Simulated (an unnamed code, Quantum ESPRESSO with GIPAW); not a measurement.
# NaOH: from the crystal structure to its NMR spectrum, part 2 of 2

The task is to compute NMR shifts of NaOH site by site and to simulate its spectra.

Quantum ESPRESSO with GIPAW; PBEsol.

So far. Step 3 (GIPAW: job nmr): In this run the largest span is that of O (site symmetry m), with principal values 222.9, 240.2 and 275.1 ppm. On O the most shielded direction lies along its short bond to H. On H the most shielded direction lies along its short bond to O.

### Step 4. Field gradients

Level of this step: DFT, PBEsol, plane-wave PAW, default files, scalar-relativistic, field gradients (unnamed code).

2H, 23Na and 17O have a quadrupole moment, which couples to the field gradient and broadens the lines. The gradient is a property of the ground-state density and needs no response; it is taken from a second code that counts the whole PAW charge. C_Q = eQV_zz/h, with Q = 0.00285783 barn for 2H, 0.104 barn for 23Na, -0.02558 barn for 17O.

This step: DFT, PBEsol, plane-wave PAW, default files (PAW set soft_2), scalar-relativistic, field gradients (unnamed code), on the same atoms.

input.yaml

```yaml
crystal:
  lattice:
    - [3.12594678, 0.0, 0.0]
    - [0.0, 5.86711262, 0.0]
    - [0.0, 0.0, 6.10433792]
  atoms:
    - { symbol: Na, position: [0.8410758043, 0.25, 0.5] }
    - { symbol: Na, position: [0.1589241957, 0.75, 0.0] }
    - { symbol: Na, position: [0.1589241957, 0.75, 0.5] }
    - { symbol: Na, position: [0.8410758043, 0.25, 0.0] }
    - { symbol: O, position: [0.7051259958, 0.927564187, 0.25] }
    - { symbol: O, position: [0.2948740042, 0.072435813, 0.75] }
    - { symbol: O, position: [0.7051259958, 0.572435813, 0.75] }
    - { symbol: O, position: [0.2948740042, 0.427564187, 0.25] }
    - { symbol: H, position: [0.4473053782, 0.0226856945, 0.25] }
    - { symbol: H, position: [0.5526946218, 0.9773143055, 0.75] }
    - { symbol: H, position: [0.4473053782, 0.4773143055, 0.75] }
    - { symbol: H, position: [0.5526946218, 0.5226856945, 0.25] }
kpoints:
  mp_grid: { grid: [6, 3, 3] }
scf:
  occupations: { method: fixed }
hamiltonian:
  xc: pbesol
  pseudopotentials: { kind: paw, frozen_core: stored }
output:
  forces: false
  stress: false
  efg:
    quadrupole_moments_barn: { Na: 0.104, O: -0.02558, H: 0.00285783 }
```

Command:

```sh
$ dft run input.yaml --threads 4 --pin off --max-ram 8192MiB --backend cpu --events-out ev --progress --plain --runs-dir out
```

What it wrote:

```text
[... set-up, SCF cycles and energies left out ...]
--- PAW observables at the nuclei: V_zz in 10²¹ V/m², potentials from the cell's mean, atoms counted from 1 ---
  atom   1  Na V_zz =    -0.294899   η = 0.2882   by run symmetry: allowed   C_q = -0.7416 MHz
  atom   2  Na V_zz =    -0.294899   η = 0.2882   by run symmetry: allowed   C_q = -0.7416 MHz
  atom   3  Na V_zz =    -0.294899   η = 0.2882   by run symmetry: allowed   C_q = -0.7416 MHz
  atom   4  Na V_zz =    -0.294899   η = 0.2882   by run symmetry: allowed   C_q = -0.7416 MHz
  atom   5  O  V_zz =   +13.297755   η = 0.0277   by run symmetry: allowed   C_q = -8.2249 MHz
  atom   6  O  V_zz =   +13.297755   η = 0.0277   by run symmetry: allowed   C_q = -8.2249 MHz
  atom   7  O  V_zz =   +13.297755   η = 0.0277   by run symmetry: allowed   C_q = -8.2249 MHz
  atom   8  O  V_zz =   +13.297755   η = 0.0277   by run symmetry: allowed   C_q = -8.2249 MHz
  atom   9  H  V_zz =    +4.010964   η = 0.0095   by run symmetry: allowed   C_q = +0.2772 MHz
  atom  10  H  V_zz =    +4.010964   η = 0.0095   by run symmetry: allowed   C_q = +0.2772 MHz
  atom  11  H  V_zz =    +4.010964   η = 0.0095   by run symmetry: allowed   C_q = +0.2772 MHz
  atom  12  H  V_zz =    +4.010964   η = 0.0095   by run symmetry: allowed   C_q = +0.2772 MHz
[the lines on potentials at the nuclei are left out]
```

Run time: 1.2 s. Hardware: 4 threads of Arm Neoverse V2, shared host; peak memory 0.4 GiB.

Among nuclei of half-integer spin the second-order effect is largest for 17O on O (spin 5/2, C_Q -8.22 MHz): at 9.4 T it moves the centre of gravity of the MAS line by -138 ppm from δ_iso, and by a quarter of that at twice the field, by δ_Q = −(3/40)(C_Q/ν0)²(1 + η²/3)[I(I+1) − 3/4]/[I²(2I−1)²] × 10⁶ ppm with ν0 = 54.3 MHz.

### Step 5. NMR parameters by site

A shielding is counted from the bare nucleus and a shift from a reference compound, with the opposite sign. A fitted line does better than one reference, as its slope takes up part of the functional's error. For ¹H and ⁷Li, with little paramagnetic shielding, slope and scatter come mostly from geometry, vibration and the shape term.

To turn shieldings into shifts, lines fitted to measured solids are used. 1H: δ = (29.97 − σ) / 1.233, zero at TMS, fitted to 10 measured values, from Ca(BH4)2, Ca(OH)2, CsH2PO4, LiBH4, LiH, MgH2, NaH and NH4H2PO4, with a scatter of 0.56 ppm r.m.s. (this compound left out), with σ taken with the shape term of a sphere (8.2 ppm here). Kinds of site that fitted badly were split off after the misses were seen, so the scatter is that of the points kept.

Covalently bonded atoms count as neighbours within 1.18 times the sum of their radii. Otherwise a cation's neighbours lie within 1.2 times its shortest bond (1.3 for large cations, each anion's radius taken off where they differ), and an anion's are the cations that count it.

| site | atom no. | atoms in cell | surroundings | bonds (Å) | δ_iso (ppm) | C_Q (MHz) | η_Q |
| --- | --- | --- | --- | --- | --- | --- | --- |
| Na | 1 | 4 | NaO6 | 2.33 to 2.52 | - | -0.74 | 0.29 |
| O | 5 | 4 | hydroxyl; 7 neighbours | 0.98 to 2.52 | - | -8.22 | 0.03 |
| H | 9 | 4 | bound to O, H bond to O at 2.39 Å | 0.980 | -0.44 | 0.277 | 0.01 |

Simulated spectrum, 1H MAS at 60 kHz, 14.1 T (600.3 MHz), lines broadened by 0.5 ppm; rigid lattice, with dipolar and J couplings left out: a single narrow line at -0.44 ppm.

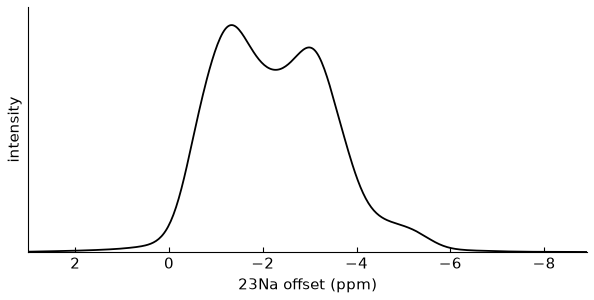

Simulated spectrum: 23Na fast MAS, 7.05 T (79.4 MHz), central transition to second order, lines broadened by 0.8 ppm; the axis counts ppm from the isotropic position of Na, as −Δσ; rigid lattice, with dipolar and J couplings and satellite transitions left out. Most prominent maxima (ppm: height): -1.35: 1.00, -3.00: 0.90.

### Step 6. Result

Each row names what was changed: another mesh tests the sampling of the zone.

Changes of σ_iso (ppm) against the run above (PBEsol, cutoffs 75 and 450 Ry, mesh 6×3×3).

```csv
run,f-sum miss,Na,O,H
mesh 8×4×4,0.0071,-0.2,-1.9,-0.00
```

### Step 7. Results

```
1H shift                          : -0.44 ppm
2H size of C_Q                    : 0.277 MHz
23Na shielding without shape term : 512.4 ppm
23Na size of C_Q                  : 0.74 MHz
17O shielding without shape term  : 246.1 ppm
17O size of C_Q                   : 8.22 MHz
```

What this shows: 1H has one site (bound to O, H bond to O at 2.39 Å), with isotropic shift -0.44 ppm. Going to mesh 8×4×4 changes no isotropic shielding by more than 2 ppm, a first measure of the error left in that respect. A higher cutoff was not carried through on these files. Hydrogen's values are less sure: spans of ¹H carry errors of some ppm on PAW files, the bulk susceptibility matters on its narrow scale, and it is treated as a fixed classical nucleus at 0 K. In PBE checks against another PAW code, field gradients made this way came out (cores as stored) 4 to 9 % larger on O (three silicas and corundum) and 6 % smaller on Al (corundum alone). This build of gipaw.x prints that it is not audited and that its numbers are no references by themselves. It also reports spline_ps as false although the input sets it; why was not traced. The field gradients use PAW files made for PBE.

[Banner, clock, file and message-heading lines were taken out of the pw.x and gipaw.x logs.]

[Logs are printed without paths, hosts, clocks, repeated set-up lines and the standing remarks that a program may print on its own settings, such as how far it seeks lower states.]

[Hosts, paths, dates, database ids (printed as entryN), source tags and the programs' standing remarks are cut or masked in the printed files.]

[Where no reference line passes its bar on scatter, no shift is given, so a measured shift of this compound may stand uncompared.]

[This study's Quantum ESPRESSO runs used a patched development version (8.0dev).]
